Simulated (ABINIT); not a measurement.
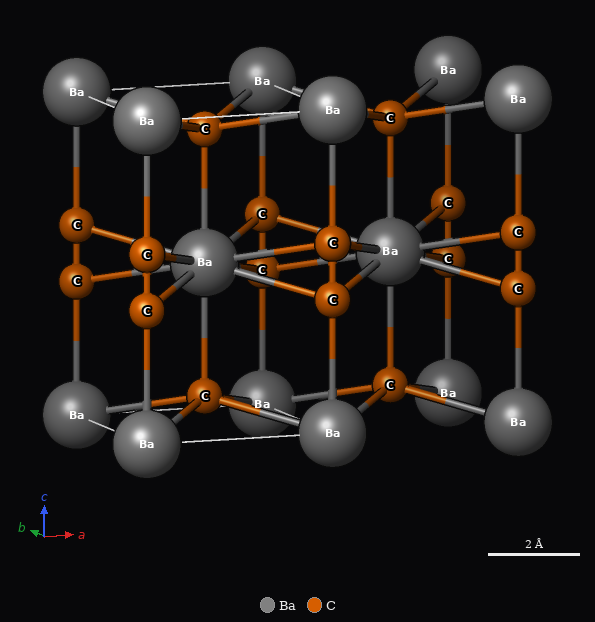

**Figure 1.** The structure (ball-and-stick view of the cell 2 times as large as that of the calculation, set on its symmetry axes, repeated 2 × 1 × 1, seen slightly off an axis). Near neighbours in the crystal (not all of them lie inside the picture): Ba has 10 C at 3.00 to 3.18 Å; C has 5 Ba at 3.00 to 3.18 Å and 1 C at 1.26 Å.

G0W0 calculation of BaC2 (part 1 of 3)

The run: G0W0 calculation of BaC2 (3 atoms in the cell). Method and program: Kohn-Sham DFT of a periodic cell, PBEsol, PseudoDojo NC SR PBEsol v0.4.1 standard, G0W0, no spin polarisation (ABINIT 10.8.3).

The structure derives from a Materials Project entry.

Input
```
ndtset 4

pp_dirpath "./"
pseudos "Ba.upf, C.upf"

acell 4.7875410141 4.7875410141 4.7875410141 Angstrom
rprim
    -0.4602615400     0.4602615400     0.7591565251
     0.4602615400    -0.4602615400     0.7591565251
     0.4602615400     0.4602615400    -0.7591565251
ntypat 2
znucl 56 6
natom 3
typat 1 2 2
xred
            0.0            0.0            0.0
   0.4129920000   0.4129920000            0.0
   0.5870080000   0.5870080000            0.0

ecut 37.0

kptopt 1
ngkpt 4 4 4
nshiftk 1
shiftk 0.0 0.0 0.0
istwfk *1

ixc -116133

occopt 1

nstep 80
diemac 6.0

iomode 3
prteig 0
prtebands 0

nband1 9
tolvrs1 1.0e-12
prtden1 1
prtwf1 0

iscf2 -2
getden2 1
nband2 100
nbdbuf2 8
tolwfr2 1.0e-12
nstep2 120
prtden2 0

optdriver3 3
getwfk3 2
nband3 92
ecuteps3 4.0
ecutwfn3 22.0
inclvkb3 2
ppmodel3 1

optdriver4 4
getwfk4 2
nband4 92
ecuteps4 4.0
ecutsigx4 37.0
ecutwfn4 37.0
symsigma4 1
getscr4 3
ppmodel4 1
gw_qprange4 0
```

Launch command:
```bash
mpirun --bind-to none -np 4 abinit run.abi > log 2>&1
```

Output
```
.Version 10.8.3 of ABINIT
 DATASET    1 : space group I4/m m m (#139); Bravais tI (body-center tetrag.)
================================================================================
 Values of the parameters that define the memory need for DATASET  1.
     intxc =       0    ionmov =       0      iscf =       7    lmnmax =       6
     lnmax =       6     mgfft =      50  mpssoang =       3    mqgrid =    3001
     natom =       3  nloc_mem =       1    nspden =       1   nspinor =       1
    nsppol =       1      nsym =      16    n1xccc =    2501    ntypat =       2
    occopt =       1   xclevel =       2
       mpw =        5167          nfft =      125000          nkpt =          13
================================================================================
================================================================================

 DATASET    2 : space group I4/m m m (#139); Bravais tI (body-center tetrag.)
================================================================================
 Values of the parameters that define the memory need for DATASET  2.
     intxc =       0    ionmov =       0      iscf =      -2    lmnmax =       6
     lnmax =       6     mgfft =      50  mpssoang =       3    mqgrid =    3001
     natom =       3  nloc_mem =       1    nspden =       1   nspinor =       1
    nsppol =       1      nsym =      16    n1xccc =    2501    ntypat =       2
    occopt =       1   xclevel =       2
       mpw =        5167          nfft =      125000          nkpt =          13
================================================================================
================================================================================

 DATASET    3 : space group I4/m m m (#139); Bravais tI (body-center tetrag.)
================================================================================
 Values of the parameters that define the memory need for DATASET  3.
     intxc =       0    ionmov =       0      iscf =       7    lmnmax =       6
     lnmax =       6     mgfft =      40  mpssoang =       3    mqgrid =    3001
     natom =       3  nloc_mem =       1    nspden =       1   nspinor =       1
    nsppol =       1      nsym =      16    n1xccc =    2501    ntypat =       2
    occopt =       1   xclevel =       2
       mpw =        2375          nfft =       64000          nkpt =          13
================================================================================
================================================================================

 DATASET    4 : space group I4/m m m (#139); Bravais tI (body-center tetrag.)
================================================================================
 Values of the parameters that define the memory need for DATASET  4.
     intxc =       0    ionmov =       0      iscf =       7    lmnmax =       6
     lnmax =       6     mgfft =      50  mpssoang =       3    mqgrid =    3001
     natom =       3  nloc_mem =       1    nspden =       1   nspinor =       1
    nsppol =       1      nsym =      16    n1xccc =    2501    ntypat =       2
    occopt =       1   xclevel =       2
       mpw =        5167          nfft =      125000          nkpt =          13
================================================================================
================================================================================

--------------------------------------------------------------------------------
------------- Echo of variables that govern the present computation ------------
--------------------------------------------------------------------------------
 -outvars: echo values of preprocessed input variables --------
            acell      9.0471413332E+00  9.0471413332E+00  9.0471413332E+00 Bohr
              amu      1.37327000E+02  1.20110000E+01
           diemac      6.00000000E+00
             ecut1     3.70000000E+01 Hartree
             ecut2     3.70000000E+01 Hartree
             ecut3     2.20000000E+01 Hartree
             ecut4     3.70000000E+01 Hartree
          ecuteps1     0.00000000E+00 Hartree
          ecuteps2     0.00000000E+00 Hartree
          ecuteps3     4.00000000E+00 Hartree
          ecuteps4     4.00000000E+00 Hartree
         ecutsigx1     0.00000000E+00 Hartree
         ecutsigx2     0.00000000E+00 Hartree
         ecutsigx3     0.00000000E+00 Hartree
         ecutsigx4     3.70000000E+01 Hartree
          ecutwfn1     0.00000000E+00 Hartree
          ecutwfn2     0.00000000E+00 Hartree
          ecutwfn3     2.20000000E+01 Hartree
          ecutwfn4     3.70000000E+01 Hartree
           getden1          0
           getden2          1
           getden3          0
           getden4          0
           getscr1          0
           getscr2          0
           getscr3          0
           getscr4          3
           getwfk1          0
           getwfk2          0
           getwfk3          2
           getwfk4          2
             iscf1          7
             iscf2         -2
             iscf3          7
             iscf4          7
              ixc     -116133
           jdtset        1    2    3    4
         kptrlatt        4    0    0      0    4    0      0    0    4
          kptrlen      3.33124096E+01
            natom           3
            nband1          9
            nband2        100
            nband3         92
            nband4         92
           nbdbuf1          0
           nbdbuf2          8
           nbdbuf3          0
           nbdbuf4          0
           ndtset           4
            ngfft1         50      50      50
            ngfft2         50      50      50
            ngfft3         40      40      40
            ngfft4         50      50      50
             nkpt          13
           npweps1          0
           npweps2          0
           npweps3        179
           npweps4        179
          npwsigx1          0
          npwsigx2          0
          npwsigx3          0
          npwsigx4       5167
            nstep1         80
            nstep2        120
            nstep3         80
            nstep4         80
             nsym          16
           ntypat           2
        optdriver1          0
        optdriver2          0
        optdriver3          3
        optdriver4          4
           prtden1          1
           prtden2          0
           prtden3          1
           prtden4          1
        prtebands           0
           prteig           0
            prtwf1          0
            prtwf2          1
            prtwf3          1
            prtwf4          1
            rprim     -4.6026154000E-01  4.6026154000E-01  7.5915652510E-01
                       4.6026154000E-01 -4.6026154000E-01  7.5915652510E-01
                       4.6026154000E-01  4.6026154000E-01 -7.5915652510E-01
          spgroup         139
           tolvrs1     1.00000000E-12
           tolvrs2     0.00000000E+00
           tolvrs3     0.00000000E+00
           tolvrs4     0.00000000E+00
           tolwfr1     0.00000000E+00
           tolwfr2     1.00000000E-12
           tolwfr3     0.00000000E+00
           tolwfr4     0.00000000E+00
            typat      1  2  2
           xangst      0.0000000000E+00  0.0000000000E+00  0.0000000000E+00
                      -1.7557543448E-17  4.0278275488E-17  3.0020330661E+00
                      -3.0261877534E-16  3.3491298799E-16  4.2669529339E+00
            xcart      0.0000000000E+00  0.0000000000E+00  0.0000000000E+00
                      -3.3178948561E-17  7.6114909496E-17  5.6730203159E+00
                      -5.7186660594E-16  6.3289382331E-16  8.0633724373E+00
             xred      0.0000000000E+00  0.0000000000E+00  0.0000000000E+00
                       4.1299200000E-01  4.1299200000E-01  5.1555515105E-18
                       5.8700800000E-01  5.8700800000E-01  7.3278658692E-18
            znucl       56.00000    6.00000

================================================================================

 chkinp: Checking input parameters for consistency, jdtset=   1.

 chkinp: Checking input parameters for consistency, jdtset=   2.

 chkinp: Checking input parameters for consistency, jdtset=   3.

 chkinp: Checking input parameters for consistency, jdtset=   4.

================================================================================
== DATASET  1 ==================================================================

--- !DatasetInfo
iteration_state: {dtset: 1, }
dimensions: {natom: 3, nkpt: 13, mband: 9, nsppol: 1, nspinor: 1, nspden: 1, mpw: 5167, }
cutoff_energies: {ecut:  37.0, pawecutdg:  -1.0, }
electrons: {nelect:   1.80000000E+01, charge:   0.00000000E+00, occopt:   1.00000000E+00, tsmear:   1.00000000E-02, }
meta: {optdriver: 0, ionmov: 0, optcell: 0, iscf: 7, paral_kgb: 0, }
...

 Real(R)+Recip(G) space primitive vectors, cartesian coordinates (Bohr,Bohr^-1):
 R(1)= -4.1640512  4.1640512  6.8681964  G(1)=  0.0000000  0.1200754  0.0727993
 R(2)=  4.1640512 -4.1640512  6.8681964  G(2)=  0.1200754  0.0000000  0.0727993
 R(3)=  4.1640512  4.1640512 -6.8681964  G(3)=  0.1200754  0.1200754  0.0000000
 Unit cell volume ucvol=  4.7635949E+02 bohr^3
 Angles (23,13,12)=  1.25192029E+02  1.25192029E+02  8.12202093E+01 degrees

 getcut: wavevector=  0.0000  0.0000  0.0000  ngfft=  50  50  50
         ecut(hartree)=     37.000   => boxcut(ratio)=   2.01934

--- Pseudopotential description ------------------------------------------------
- pspini: atom type   1  psp file is ./Ba.upf
  56.00000  10.00000  180301                  znucl, zion, pspdat
12 -116133 2 -1 1936                          pspcod,pspxc,lmax,lloc,mmax
     nproj     2     2     2

- pspini: atom type   2  psp file is ./C.upf
   6.00000   4.00000  180301                  znucl, zion, pspdat
12 -116133 1 -1 1248                          pspcod,pspxc,lmax,lloc,mmax
     nproj     2     2     0

   6.31302591E+02                                ecore*ucvol(ha*bohr**3)
--------------------------------------------------------------------------------

================================================================================

--- !BeginCycle
iteration_state: {dtset: 1, }
solver: {iscf: 7, nstep: 80, nline: 4, wfoptalg: 0, }
tolerances: {tolvrs: 1.00E-12, }
...

     iter   Etot(hartree)      deltaE(h)  residm     vres2
 ETOT  1  -39.910389541490    -3.991E+01 5.759E-02 1.309E+03
 ETOT  2  -40.031748740139    -1.214E-01 1.469E-04 4.212E+02
 ETOT  3  -40.082046791956    -5.030E-02 1.893E-03 9.451E+00
 ETOT  4  -40.083030102987    -9.833E-04 3.887E-05 4.967E-02
 ETOT  5  -40.083038273187    -8.170E-06 8.493E-07 2.022E-03
 ETOT  6  -40.083038522262    -2.491E-07 4.495E-08 1.413E-04
 ETOT  7  -40.083038544743    -2.248E-08 2.834E-09 1.040E-05
 ETOT  8  -40.083038545996    -1.253E-09 2.605E-10 7.918E-08
 ETOT  9  -40.083038546041    -4.553E-11 8.071E-12 1.283E-08
 ETOT 10  -40.083038546044    -2.956E-12 7.070E-13 1.975E-10
 ETOT 11  -40.083038546046    -1.663E-12 4.044E-14 1.749E-11
 ETOT 12  -40.083038546046    -4.263E-14 2.662E-15 3.663E-12
 ETOT 13  -40.083038546045     3.695E-13 1.883E-16 6.361E-14

 At SCF step   13       vres2   =  6.36E-14 < tolvrs=  1.00E-12 =>converged.

 Cartesian components of stress tensor (hartree/bohr^3)
  sigma(1 1)=  7.21449621E-05  sigma(3 2)=  0.00000000E+00
  sigma(2 2)=  7.21449621E-05  sigma(3 1)=  0.00000000E+00
  sigma(3 3)=  6.86959645E-05  sigma(2 1)=  0.00000000E+00

--- !ResultsGS
iteration_state: {dtset: 1, }
comment   : Summary of ground state results
lattice_vectors:
- [ -4.1640512,   4.1640512,   6.8681964, ]
- [  4.1640512,  -4.1640512,   6.8681964, ]
- [  4.1640512,   4.1640512,  -6.8681964, ]
lattice_lengths: [   9.04714,    9.04714,    9.04714, ]
lattice_angles: [125.192, 125.192,  81.220, ] # degrees, (23, 13, 12)
lattice_volume:   4.7635949E+02
convergence: {deltae:  3.695E-13, res2:  6.361E-14, residm:  1.883E-16, diffor: null, }
etotal    :  -4.00830385E+01
entropy   :   0.00000000E+00
fermie    :   9.49528106E-02
cartesian_stress_tensor: # hartree/bohr^3
- [  7.21449621E-05,   0.00000000E+00,   0.00000000E+00, ]
- [  0.00000000E+00,   7.21449621E-05,   0.00000000E+00, ]
- [  0.00000000E+00,   0.00000000E+00,   6.86959645E-05, ]
pressure_GPa:  -2.0888E+00
xred      :
- [  0.0000E+00,   0.0000E+00,   0.0000E+00, Ba]
- [  4.1299E-01,   4.1299E-01,   5.1556E-18,  C]
- [  5.8701E-01,   5.8701E-01,   7.3279E-18,  C]
cartesian_forces: # hartree/bohr
- [ -6.94325226E-20,  -6.94325226E-20,  -0.00000000E+00, ]
- [  6.18429396E-20,  -1.54997495E-19,  -1.53186783E-03, ]
- [  7.58958304E-21,   2.24430018E-19,   1.53186783E-03, ]
force_length_stats: {min:   9.81924152E-20, max:   1.53186783E-03, mean:   1.02124522E-03, }
...

 Integrated electronic density in atomic spheres:
 ------------------------------------------------
 Atom  Sphere_radius  Integrated_density
    1        2.00000          5.22322558
    2        2.00000          4.15368622
    3        2.00000          4.15368622
================================================================================

 ----iterations are completed or convergence reached----

 Mean square residual over all n,k,spin=   47.516E-19; max=  18.834E-17
 reduced coordinates (array xred) for    3 atoms
       0.000000000000      0.000000000000      0.000000000000
       0.412992000000      0.412992000000      0.000000000000
       0.587008000000      0.587008000000      0.000000000000
 rms dE/dt=  8.5905E-03; max dE/dt=  1.0521E-02; dE/dt below (all hartree)
    1       0.000000000000      0.000000000000      0.000000000000
    2       0.010521169051      0.010521169051     -0.010521169051
    3      -0.010521169051     -0.010521169051      0.010521169051

 cartesian coordinates (angstrom) at end:
    1      0.00000000000000     0.00000000000000     0.00000000000000
    2     -0.00000000000000     0.00000000000000     3.00203306614329
    3     -0.00000000000000     0.00000000000000     4.26695293393248

 cartesian forces (hartree/bohr) at end:
    1     -0.00000000000000    -0.00000000000000    -0.00000000000000
    2      0.00000000000000    -0.00000000000000    -0.00153186782593
    3      0.00000000000000     0.00000000000000     0.00153186782593
 frms,max,avg= 7.2212942E-04 1.5318678E-03   0.000E+00  0.000E+00  0.000E+00 h/b

 cartesian forces (eV/Angstrom) at end:
    1     -0.00000000000000    -0.00000000000000    -0.00000000000000
    2      0.00000000000000    -0.00000000000000    -0.07877181076303
    3      0.00000000000000     0.00000000000000     0.07877181076303
 frms,max,avg= 3.7133388E-02 7.8771811E-02   0.000E+00  0.000E+00  0.000E+00 e/A
 length scales=  9.047141333200  9.047141333200  9.047141333200 bohr
              =  4.787541014100  4.787541014100  4.787541014100 angstroms
 Fermi (or HOMO) energy (hartree) =   0.09495   Average Vxc (hartree)=  -0.32418
 Eigenvalues (hartree) for nkpt=  13  k points:
 kpt#   1, nband=  9, wtk=  0.01563, kpt=  0.0000  0.0000  0.0000 (reduced coord)
  -0.86208   -0.34816   -0.31308   -0.31308   -0.30993    0.00287    0.03315    0.06362
   0.06362
 prteigrs : prtvol=0 or 1, do not print more k-points.

--- !EnergyTerms
iteration_state     : {dtset: 1, }
comment             : Components of total free energy in Hartree
kinetic             :  1.43245940176792E+01
hartree             :  6.48220672204251E+00
xc                  : -1.07438741465214E+01
Ewald energy        : -2.98593117902502E+01
psp_core            :  1.32526507809724E+00
local_psp           : -2.47085686644765E+01
non_local_psp       :  3.09665023738389E+00
total_energy        : -4.00830385460454E+01
total_energy_eV     : -1.09071504378899E+03
band_energy         : -4.01895907050871E+00
...

 Cartesian components of stress tensor (hartree/bohr^3)
  sigma(1 1)=  7.21449621E-05  sigma(3 2)=  0.00000000E+00
  sigma(2 2)=  7.21449621E-05  sigma(3 1)=  0.00000000E+00
  sigma(3 3)=  6.86959645E-05  sigma(2 1)=  0.00000000E+00

-Cartesian components of stress tensor (GPa)         [Pressure= -2.0888E+00 GPa]
- sigma(1 1)=  2.12257807E+00  sigma(3 2)=  0.00000000E+00
- sigma(2 2)=  2.12257807E+00  sigma(3 1)=  0.00000000E+00
- sigma(3 3)=  2.02110505E+00  sigma(2 1)=  0.00000000E+00

================================================================================
== DATASET  2 ==================================================================
```

Time and hardware: the ABINIT run behind this (3 atoms in its input) needed 3 min on 4 MPI ranks of Intel Xeon 6975P-C (Granite Rapids). The host was shared with other jobs, which can slow a run.
